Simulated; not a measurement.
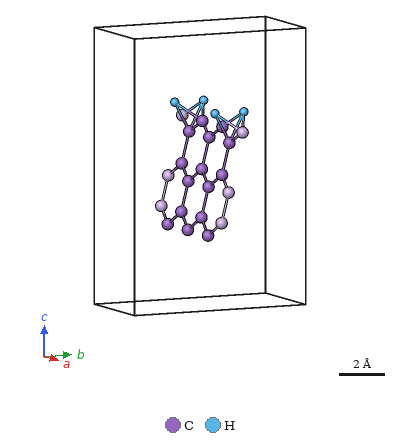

**Figure 1.** The structure as given in the input (ball-and-stick view of the cell of the calculation, with the vacuum cut short, seen slightly off an axis; neighbours outside the cell are drawn fainter).

## Run report: C$_{6}$H, single-point calculation

- system: C$_{6}$H (slab, 14 atoms in the cell)
- method: DFT LDA, scalar-relativistic, plane waves, PAW, PAW set soft_1, no spin polarisation

The structure derives from a Materials Project entry.

## Input
```yaml
crystal:
  lattice:
    - [4.8889075235, 0.0, 0.0]
    - [-1.2222268809, 8.7842777898, 0.0]
    - [0.0, 0.0, 22.747299925]
  atoms:
    - { symbol: C, position: [0.0193593843, 0.077437537, 0.1758450459] }
    - { symbol: C, position: [0.5193593842, 0.077437537, 0.1758450459] }
    - { symbol: C, position: [0.2741992303, 0.0967969212, 0.2059521363] }
    - { symbol: C, position: [0.7741992303, 0.0967969212, 0.2059521363] }
    - { symbol: C, position: [0.2838789224, 0.1355156897, 0.2661663168] }
    - { symbol: C, position: [0.7838789224, 0.1355156897, 0.2661663168] }
    - { symbol: C, position: [0.0386178296, 0.1544718076, 0.2954947895] }
    - { symbol: C, position: [0.5386178296, 0.1544718076, 0.2954947895] }
    - { symbol: C, position: [0.0488209147, 0.1952857701, 0.3583563417] }
    - { symbol: C, position: [0.5488209147, 0.1952857701, 0.3583563417] }
    - { symbol: C, position: [0.303107991, 0.212432538, 0.3845423393] }
    - { symbol: C, position: [0.803107991, 0.212432538, 0.3845423393] }
    - { symbol: H, position: [0.0488209147, 0.1110024814, 0.4183925106] }
    - { symbol: H, position: [0.0488209147, 0.2795690587, 0.4183925106] }
basis:
  ecutwfc: 420
kpoints:
  mp_grid: { grid: [6, 3, 1] }
hamiltonian:
  xc: lda
  pseudopotentials: { kind: paw, paw: { folder: soft_1 } }
scf:
  occupations: { method: gaussian, width: 0.1 }
output:
  forces: true
  eigenvalues: true
  write_density: true
  write_potential: true
  elf: true
  volumetric_format: npy
efield:
  axis: 3
  dipole_correction: true
  ramp_width: 0.04
```

Launch command:
```bash
dft run input.yaml --threads 1 --pin off --max-ram 3072MiB --backend cpu --events-out ev --progress --plain --runs-dir out
```

## Output
```
Warning: [file] the record states the generating functional pbe (its physics header spells it `PBE`), which answers neither for hamiltonian.xc's functional nor for the lda family's — results may be inconsistent (PPs are generated against a specific XC)
Warning: [file] the record states the generating functional pbe (its physics header spells it `PBE`), which answers neither for hamiltonian.xc's functional nor for the lda family's — results may be inconsistent (PPs are generated against a specific XC)
Engine: dft, aarch64-unknown-linux-gnu
Pseudopotentials: kind: paw
Pseudopotential: C, paw, valence charge 4, recommended cutoff 420 eV (normal), [file]
Pseudopotential: H, paw, valence charge 1, recommended cutoff 420 eV (normal), [file]
Functional definition: SPW92
  exchange = slater_x
  correlation = pw_c
Crystal: 14 atoms, lattice volume = 976.895 Å³
Basis set: ecut = 420 eV, 19053 PW (Γ)
Bands: 39, of which v1, the nominal top of the filled ones, is band 25 counted from 1 (24 counted from 0)
Symmetry: 1 space group operations
Space group: P1 (ITA 1), of the structure as read, at distance tolerance 9.9e-5 Å
k-points: 10 of 18 (time reversal used)
Non-local potential: C, projectors of the file, l = 0: 2, l = 1: 2, l = 2: 1
Non-local potential: H, projectors of the file, l = 0: 2, l = 1: 1
PAW form: soft (Blöchl's): semilocal exchange-correlation on the pseudo side does not see the compensation charge
PAW frozen core: C, regenerated for the run's functional, and the local potential with it (the file was generated under x = pbe(κ = 0.804, μ = 0.2195149727645171), c = pbe(β = 0.06672455060314922))
PAW one-centre angular grid: C, 110 points (default); XC on 64 Gauss nodes
PAW one-centre angular grid: H, 110 points (default); XC on 64 Gauss nodes
Initial density: superposition of atomic densities (neutral atoms: chi_scale 0, normalization atom)
Initial wavefunctions: pseudopotential atomic-orbital guess
Functional: x = slater, c = lda
SCF iter   1: F=—  HF=-2940.465296 eV  |F-HF|=—  |Δ(HF+E_count)|=         —  Δρ=4.65e-2  dr2=2.23e1  ethr=3.10e-3  p=-0.000 e·Å  D=-5.62e-7 V/Å  ΔV_dip=0.00 eV  dr2_dipole=5.20e-1  V_vac-E_F(+/−)=8.84/8.84 eV  ⟨swp⟩=9.3  Hψ=2326  notcnv=0  defer=50
efield: sawtooth ramp at fractional position 0.7771 (placed from the atoms, in the widest stretch of the axis that holds none; the zero of the levels goes with the place), width 0.0400; the density the first Hamiltonian is built on has a dipole p = -0.000 e·Å; the dipole correction subtracts the counter field D = -5.62e-7 V/Å, which shifts the + side's vacuum level by +0.00 eV against the − side's; the planar-averaged density in the ramp window peaks in size at 8.8e-7 e/Å³
preconditioner: auto → LDOS  [metal: Δε(μ)=0.003 eV  Ē_g=13.444 eV  σ=0.100 eV  W_gap=0.02  n_scr=86 (ndim 8)  ℏωp=8.0 eV  f_vac=0.785  D(μ)=13.85/eV (n_scr^D=72)  β→1.0]
SCF iter   2: F=—  HF=-2934.161480 eV  |F-HF|=—  |Δ(HF+E_count)|=    6.30e0  Δρ=2.67e-2  dr2=2.28e1  ethr=3.10e-3  p=1.132 e·Å  D=2.10e-1 V/Å  ΔV_dip=-4.77 eV  dr2_dipole=5.52e0  V_vac-E_F(+/−)=2.86/7.63 eV  ⟨swp⟩=10.2  Hψ=1460  notcnv=0  defer=53
SCF iter   3: F=—  HF=-2931.857512 eV  |F-HF|=—  |Δ(HF+E_count)|=    2.30e0  Δρ=9.73e-3  dr2=2.96e0  ethr=3.10e-3  p=0.458 e·Å  D=8.48e-2 V/Å  ΔV_dip=-1.93 eV  dr2_dipole=5.06e-1  V_vac-E_F(+/−)=5.48/7.41 eV  ⟨swp⟩=5.2  Hψ=937  notcnv=0  defer=68
SCF iter   4: F=—  HF=-2931.851049 eV  |F-HF|=—  |Δ(HF+E_count)|=   6.46e-3  Δρ=1.01e-2  dr2=2.23e0  ethr=3.10e-3  p=0.372 e·Å  D=6.88e-2 V/Å  ΔV_dip=-1.57 eV  dr2_dipole=1.14e-1  V_vac-E_F(+/−)=5.15/6.71 eV  ⟨swp⟩=2.9  Hψ=529  notcnv=0  defer=71
SCF iter   5: F=—  HF=-2931.646351 eV  |F-HF|=—  |Δ(HF+E_count)|=   2.05e-1  Δρ=5.23e-3  dr2=6.09e-1  ethr=3.10e-3  p=0.317 e·Å  D=5.88e-2 V/Å  ΔV_dip=-1.34 eV  dr2_dipole=1.67e-2  V_vac-E_F(+/−)=5.33/6.67 eV  ⟨swp⟩=2.0  Hψ=476  notcnv=0  defer=75
SCF iter   6: F=—  HF=-2931.598167 eV  |F-HF|=—  |Δ(HF+E_count)|=   4.82e-2  Δρ=5.52e-3  dr2=9.69e-1  ethr=1.22e-3  p=0.246 e·Å  D=4.57e-2 V/Å  ΔV_dip=-1.04 eV  dr2_dipole=1.75e-1  V_vac-E_F(+/−)=5.39/6.43 eV  ⟨swp⟩=2.7  Hψ=384  notcnv=0  defer=75
SCF iter   7: F=—  HF=-2931.568622 eV  |F-HF|=—  |Δ(HF+E_count)|=   2.95e-2  Δρ=3.28e-3  dr2=3.07e-1  ethr=1.22e-3  p=0.212 e·Å  D=3.93e-2 V/Å  ΔV_dip=-0.89 eV  dr2_dipole=4.83e-2  V_vac-E_F(+/−)=5.39/6.28 eV  ⟨swp⟩=2.6  Hψ=474  notcnv=0  defer=72
SCF iter   8: F=—  HF=-2931.554031 eV  |F-HF|=—  |Δ(HF+E_count)|=   1.46e-2  Δρ=1.10e-3  dr2=1.20e-2  ethr=6.13e-4  p=0.169 e·Å  D=3.12e-2 V/Å  ΔV_dip=-0.71 eV  dr2_dipole=3.04e-4  V_vac-E_F(+/−)=5.41/6.12 eV  ⟨swp⟩=2.0  Hψ=421  notcnv=0  defer=70
SCF iter   9: F=—  HF=-2931.553367 eV  |F-HF|=—  |Δ(HF+E_count)|=   6.64e-4  Δρ=1.21e-3  dr2=4.64e-2  ethr=2.39e-5  p=0.173 e·Å  D=3.21e-2 V/Å  ΔV_dip=-0.73 eV  dr2_dipole=6.76e-3  V_vac-E_F(+/−)=5.40/6.13 eV  ⟨swp⟩=2.2  Hψ=568  notcnv=0  defer=70
SCF iter  10: F=—  HF=-2931.552684 eV  |F-HF|=—  |Δ(HF+E_count)|=   6.83e-4  Δρ=4.98e-4  dr2=7.18e-3  ethr=2.39e-5  p=0.178 e·Å  D=3.29e-2 V/Å  ΔV_dip=-0.75 eV  dr2_dipole=8.64e-4  V_vac-E_F(+/−)=5.39/6.14 eV  ⟨swp⟩=1.0  Hψ=318  notcnv=0  defer=70
SCF iter  11: F=—  HF=-2931.552628 eV  |F-HF|=—  |Δ(HF+E_count)|=   5.58e-5  Δρ=1.73e-4  dr2=8.29e-4  ethr=1.44e-5  p=0.184 e·Å  D=3.40e-2 V/Å  ΔV_dip=-0.77 eV  dr2_dipole=7.79e-5  V_vac-E_F(+/−)=5.39/6.16 eV  ⟨swp⟩=1.0  Hψ=318  notcnv=0  defer=70
SCF iter  12: F=—  HF=-2931.552650 eV  |F-HF|=—  |Δ(HF+E_count)|=   2.18e-5  Δρ=6.28e-5  dr2=1.19e-4  ethr=1.66e-6  p=0.187 e·Å  D=3.46e-2 V/Å  ΔV_dip=-0.79 eV  dr2_dipole=1.54e-5  V_vac-E_F(+/−)=5.39/6.18 eV  ⟨swp⟩=1.5  Hψ=325  notcnv=0  defer=70
SCF iter  13: F=—  HF=-2931.552665 eV  |F-HF|=—  |Δ(HF+E_count)|=   1.49e-5  Δρ=2.66e-5  dr2=1.13e-5  ethr=2.38e-7  p=0.187 e·Å  D=3.46e-2 V/Å  ΔV_dip=-0.79 eV  dr2_dipole=4.38e-7  V_vac-E_F(+/−)=5.39/6.18 eV  ⟨swp⟩=1.0  Hψ=318  notcnv=0  defer=70
SCF iter  14: F=—  HF=-2931.552657 eV  |F-HF|=—  |Δ(HF+E_count)|=   8.23e-6  Δρ=1.83e-5  dr2=4.65e-6  ethr=2.27e-8  p=0.187 e·Å  D=3.46e-2 V/Å  ΔV_dip=-0.79 eV  dr2_dipole=1.50e-7  V_vac-E_F(+/−)=5.39/6.18 eV  ⟨swp⟩=2.3  Hψ=464  notcnv=0  defer=70
SCF iter  15: F=—  HF=-2931.552658 eV  |F-HF|=—  |Δ(HF+E_count)|=   1.19e-6  Δρ=1.20e-5  dr2=2.08e-6  ethr=9.29e-9  p=0.187 e·Å  D=3.46e-2 V/Å  ΔV_dip=-0.79 eV  dr2_dipole=3.93e-8  V_vac-E_F(+/−)=5.39/6.18 eV  ⟨swp⟩=1.0  Hψ=318  notcnv=0  defer=70
SCF iter  16: F=—  HF=-2931.552659 eV  |F-HF|=—  |Δ(HF+E_count)|=   6.91e-7  Δρ=6.41e-6  dr2=6.52e-7  ethr=4.16e-9  p=0.187 e·Å  D=3.46e-2 V/Å  ΔV_dip=-0.79 eV  dr2_dipole=2.41e-8  V_vac-E_F(+/−)=5.39/6.18 eV  ⟨swp⟩=2.0  Hψ=381  notcnv=0  defer=70
SCF iter  17: F=-2931.552659 eV  HF=-2931.552659 eV  |F-HF|=1.16e-7  |Δ(HF+E_count)|=   4.16e-7  Δρ=2.47e-6  dr2=9.96e-8  ethr=2.00e-10  p=0.187 e·Å  D=3.46e-2 V/Å  ΔV_dip=-0.79 eV  dr2_dipole=2.45e-9  V_vac-E_F(+/−)=5.39/6.18 eV  ⟨swp⟩=32.2  Hψ=4921  notcnv=0
SCF 1 converged in 17 iterations: F = -2931.552659 eV  dr2 = 9.96e-8
  greatest PAW one-centre occupation: 0.693 electrons in one spin orbital (limit 2), on the C atom at site 8 (counted from 0), in its partial waves of l = 0
```

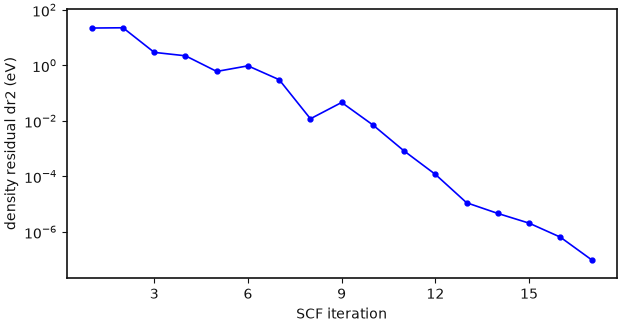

**Figure 2.** Convergence of the self-consistent field: density residual dr2 against the SCF iteration. The residual comes down, with one marked jump up, by a factor of about 4, at step 9.

```
WARN: The output density's exchange-correlation potential varies sharply where the density is thin. Do not read a vacuum level from v_tot or v_xc, or from such a field of the output density. On a cell that repeats whose density bears no net charge and no dipole along the vacuum's axis use v_es (v_loc + v_h of the components); under efield.dipole_correction with no amplitude use v_es + v_field, which holds any external_charges[].barrier, or the levels of the report's work_function block, which leave it out; under a non-zero efield.amplitude the vacuum is tilted and has no level; on a cell that repeats and bears such a dipole with no correction it is tilted too, and efield.dipole_correction with no amplitude gives each side of its ramp a level where efield: is served; in a cell that repeats whose density bears a net charge (total_charge, or a fill off its count) it is curved and has none; of a slab under crystal.periodic whose density bears no net charge use v_es, which has a level on each side, short of where the two are joined; of another it falls or rises all the way out and has none; of a slab beside external_charges read slab_vacuum_level instead, which it has where they leave it neutral. The grid or the basis barely resolves most such structure, and the values can differ between equally converged runs; as a rule a tighter scf.convergence.dr2_threshold does not remove it. Where the density itself ripples (under the LDA too) a higher basis.ecutwfc lessens it. The files hold the spikes' plane waves up to the density's cutoff. Files: v_tot_of_output_density and the like, and their columns of v_z.tsv (output.write_potential); v_xc_of_output_density and the like, and their columns of v_comp_z.tsv (output.write_potential_components). Measured: with its Gaussian average of σ = 0.25 Å subtracted twice, the exchange-correlation potential is over 0.1 eV at 1230 of the grid points where the equally averaged density (valence and model cores) is under 1e-3 e/Å³, and 0.346 eV at the most among them, at an averaged density of 2.3e-5 e/Å³. The input density's (outcome.potential() and, of a run that writes arrays, v_tot and v_xc) is over 0.1 eV, so measured, at 1276 points of its own thin density, 0.352 eV at the most. See output.write_potential in the manual, Limitations
SCF converged after 17 iterations
Free energy (F): -2931.552659 eV
Harris-Foulkes:  -2931.552659 eV  (|F-HF|=1.16e-7)
Internal energy: -2931.480170 eV  (E = F + TS)
E sigma→0 (E₀):  -2931.516415 eV
Entropy (-TS):   -0.072489 eV (-5.178 meV/atom)
Fermi energy:    -4.297562 eV
Dipole field:    D = 0.034592 V/Å  (p = 0.186749 e·Å, saw-weighted, corrected)
Work function:   Φ+ = 5.3925 eV   Φ− = 6.1793 eV
Levels:          The Fermi level and band energies are counted from a zero that moves with the ramp; work functions are not
--- Per-component energies (eV) ---
  E_band       = -618.914604
  E_kinetic    = 1074.281317
  E_local      = -16769.244445  (includes V_loc(G=0)·N_el)
  E_nonlocal   = 300.583642
  E_hartree    = 7790.636558
  E_xc         = -567.607429
  E_vxc        = -702.441635  (∫ρ·V_xc dr)
  E_paw        = -1111.208334  (= ΣΔE_a)
  E_vpaw       = -103.798028  (= ΣTr[D̂ρ^β])
  E_aug_tail   = -0.001120  (compensation charges beyond the density's cutoff)
  E_efield     = 0.003230  (sawtooth field / dipole correction)
  E_vefield    = 0.422161  (∫n·V_field dr)
  E_ewald      = 6350.322420
  E_core_change = 0.753990  (= ΣΔE_core)
  E_smearing   = -0.072489  (= −TS)
  E_closure    = -0.000000  (closes the sum)
  Σ components = -2931.552659   (vs F -2931.552659, Δ=0.00e0)
--- Forces (eV/Å), atoms counted from 1 ---
  atom   1  C      0.02759323     0.52756526     2.24432332
  atom   2  C     -0.00798912     0.57407405     2.18802741
  atom   3  C      0.00301255    -0.85759877    -3.55888506
  atom   4  C     -0.02320712    -0.96622035    -3.65209408
  atom   5  C     -0.06961535     0.23140501     1.10606678
  atom   6  C      0.09305378     0.31788145     1.14580289
  atom   7  C      0.00119424     0.22410309     0.02988790
  atom   8  C      0.00766634     0.26881666     0.78399422
  atom   9  C     -0.03117875    -2.10889189    -6.90259229
  atom  10  C      0.19185391    -0.40994308    -1.46600037
  atom  11  C     -1.68338135    -0.45468802     3.48945153
  atom  12  C      1.88323128     1.25638272     3.25377336
  atom  13  H      1.51863402     1.23198780    -0.05026665
  atom  14  H     -1.91088346     0.16494519     1.38918379
  max |Σ_I F_I| component: 6.73e-4 eV/Å
--- Band table (eV; the first three rows and the last of 10) ---
  k-point 0: bands = ["-23.0923", "-21.7081", "-19.4296", "-18.7902", "-18.6883", "-17.3588", "-17.2578", "-15.5849", "-15.1302", "-14.7574", "-11.9879", "-11.6129", "-11.5400", "-10.7708", "-10.4280", "-10.1676", "-9.2613", "-7.8298", "-7.6334", "-6.6850", "-6.5581", "-6.3977", "-5.4826", "-4.5696", "-4.3072", "-4.2055", "-3.6718", "-3.1602", "-1.5255", "-1.4219", "-0.4190", "0.1529", "0.6479", "0.8505", "1.2466", "1.7756", "1.9227", "1.9926", "2.4678"]
  k-point 1: bands = ["-23.0923", "-21.7081", "-19.4296", "-18.7902", "-18.6883", "-17.3588", "-17.2577", "-15.5849", "-15.1302", "-14.7574", "-11.9878", "-11.6129", "-11.5401", "-10.7708", "-10.4279", "-10.1677", "-9.2613", "-7.8299", "-7.6335", "-6.6850", "-6.5581", "-6.3974", "-5.4826", "-4.5696", "-4.3071", "-4.2051", "-3.6719", "-3.1606", "-1.5256", "-1.4281", "-0.2685", "0.2732", "0.5777", "1.0232", "1.1815", "1.4600", "1.7617", "2.0518", "2.1305"]
  k-point 2: bands = ["-22.9735", "-21.6097", "-20.0801", "-19.2339", "-18.5596", "-17.1573", "-16.5455", "-15.9229", "-14.8718", "-13.9076", "-12.4652", "-11.4632", "-11.2842", "-10.9007", "-10.6234", "-10.0596", "-9.7525", "-8.1246", "-7.9520", "-7.4924", "-6.6004", "-6.3622", "-5.4294", "-4.5024", "-4.3226", "-4.2001", "-3.6218", "-2.7367", "-1.4954", "-0.3829", "-0.2067", "0.2293", "0.6349", "1.0018", "1.4132", "1.9515", "2.0772", "2.1150", "2.5948"]
  k-point 9: bands = ["-22.1779", "-21.8694", "-20.8993", "-20.2291", "-18.3931", "-17.8931", "-14.6873", "-14.3156", "-13.8516", "-13.2951", "-12.6401", "-12.4397", "-11.2968", "-10.8872", "-10.6337", "-10.5261", "-10.2211", "-9.8710", "-9.0723", "-8.2291", "-6.5252", "-6.3358", "-6.1004", "-5.0571", "-4.3597", "-4.3439", "-2.2302", "-1.4652", "-0.6937", "0.3918", "1.0811", "1.1190", "1.4888", "1.8519", "2.2039", "2.3677", "2.7476", "2.8147", "2.9020"]
```

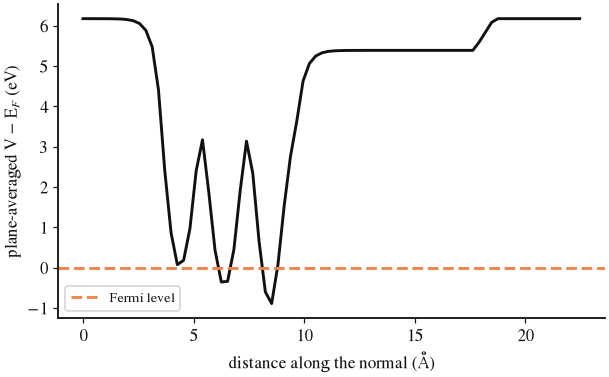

**Figure 3.** Plane average of the electrostatic potential energy of an electron across the cell, from the Fermi level. The vacuum level lies 5.39 eV above the Fermi level on the upper side and 6.18 eV on the lower.

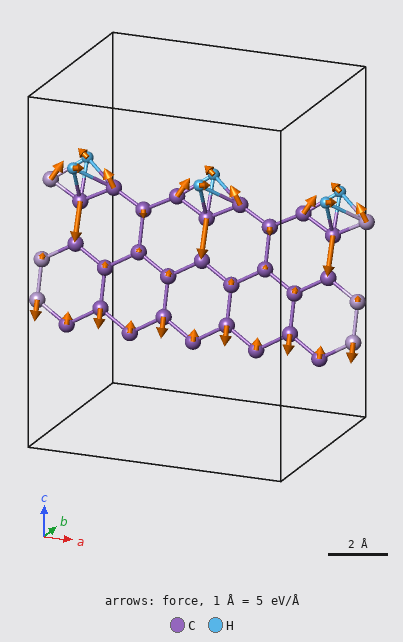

**Figure 4.** Forces on the atoms as orange arrows (ball-and-stick view of the 2 repeat of the cell, with the vacuum cut short, seen slightly off an axis; neighbours outside the cell are drawn fainter); the smallest are left out. The largest act on C9 (7.22 eV/Å); C12 (3.96 eV/Å); C11 (3.90 eV/Å); C4 (3.78 eV/Å), among others. Atoms are counted from 1 in the order of the input and aren't labelled in the picture. The geometry is not a stationary point of this energy.

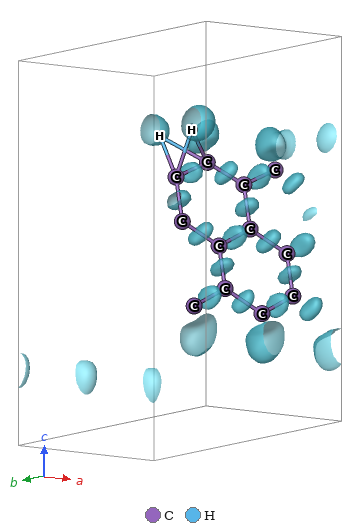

**Figure 5.** Isosurface of the electron localisation function at 0.85 (cyan), seen at an oblique angle. Only the valence region is drawn (cores and ρ < 0.01 e/Å³ removed). Sticks mark near contacts. Counts are for one cell; the picture repeats the cell along the surface.  Values along the shortest contacts: Core electrons are frozen (PAW), so the fields are smoothed inside the atomic spheres.

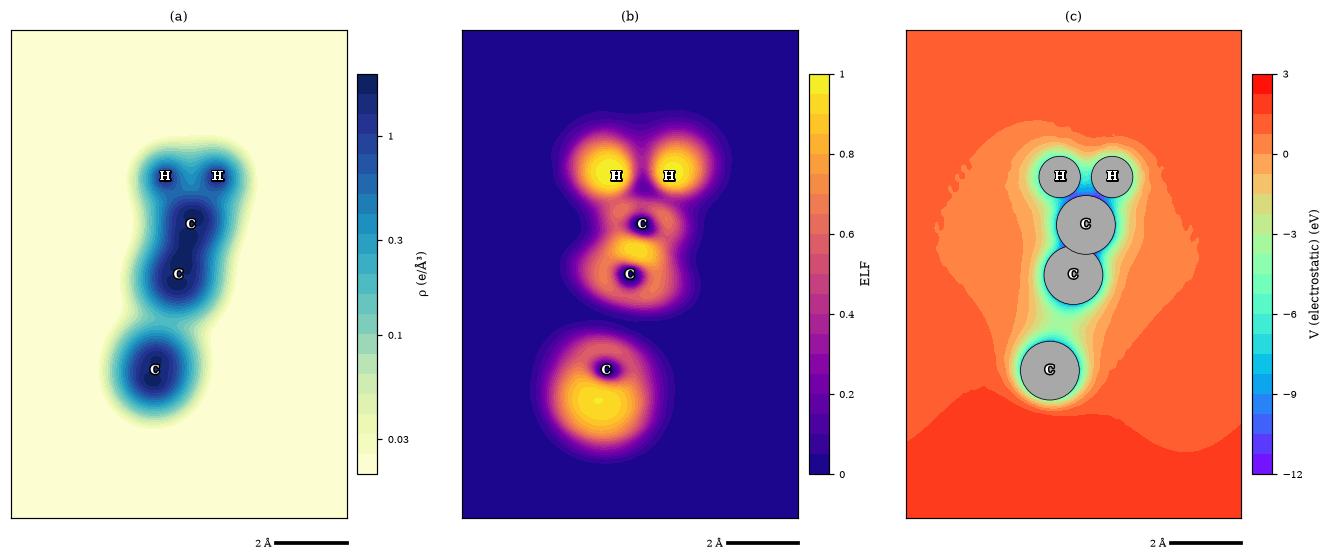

**Figure 6.** (a) valence charge density (pseudo); (b) ELF; (c) electrostatic potential (local pseudopotential plus Hartree) felt by an electron on the (100) plane of the calculation cell, a cut from vacuum to vacuum. Grey discs, where drawn, cover atomic cores. Atoms in the plane: C and H. C–C (1.47 Å): ρ at the midpoint is about 1.8 e/Å³; the ELF peaks at about 0.95 between the atoms (a shared electron pair). The density dies away to nearly zero in the vacuum.

## Summary

- outcome: converged
- electrons treated: 50
- free energy: −2931.5527 eV
- work function, top face: 5.39 eV
- work function, bottom face: 6.18 eV
- Fermi energy: −4.298 eV
- gap on the k-point mesh: none (metallic)
- work function (upper face): 5.39 eV
- largest force (length of the vector): 7.218 eV/Å
- hardware: 1 thread of Arm Neoverse N1, 98 GiB of memory available, shared host
- wall time: 1.9 min
- peak memory: 0.75 GiB

## Remarks

Warnings of the run: the PAW datasets were made with another functional; the exchange-correlation potential is rough where the density is thin.
